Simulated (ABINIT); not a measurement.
# Band structure of BeS

BeS in the cubic space group F4̄3m, a = 4.850 Å. The plot shows bands computed with PBE in ABINIT (a plane-wave cutoff of 1034 eV). Dots are the computed points. Zero is the top of the valence band.

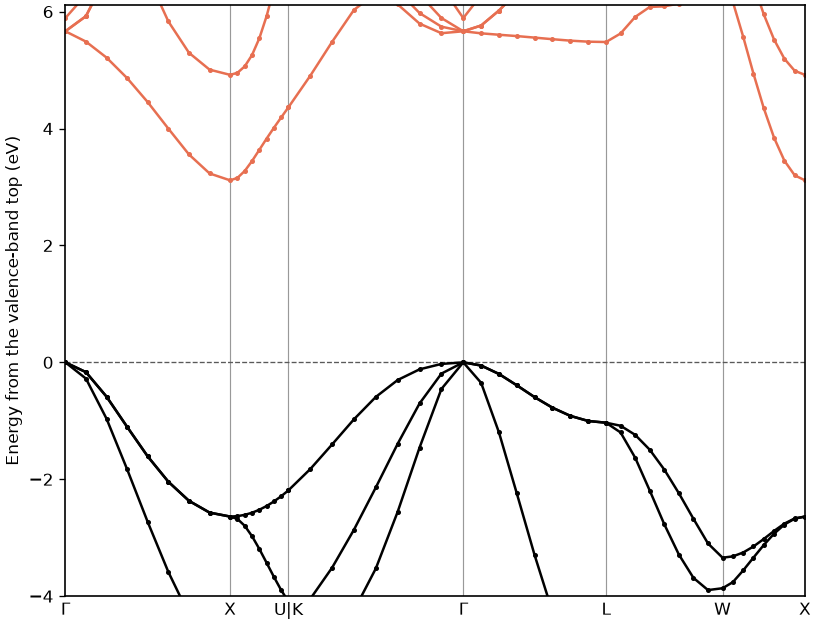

**Where on the path is the highest filled state?** At Γ.

**Where is the bottom of the conduction band?** At X.

**Is the gap on this path direct, and how large is it?** Indirect, 3.11 eV; the smallest vertical gap is 5.66 eV.

Gaps from PBE tend to fall short of measured ones, often by a third or more.

Measured cost of this study's runs, whether or not they are used above (ABINIT, PBE, BeS, 2 atoms, cutoff 38 Ha), all on 4 MPI ranks of Arm Neoverse V1, shared host:

| run | k-mesh | wall time |
| --- | --- | --- |
| SCF | 8×8×8 | 7 s |
| bands | – | 6.2 s |

Each time is that of one step. Some steps read the files of earlier runs, which need not all be listed here.
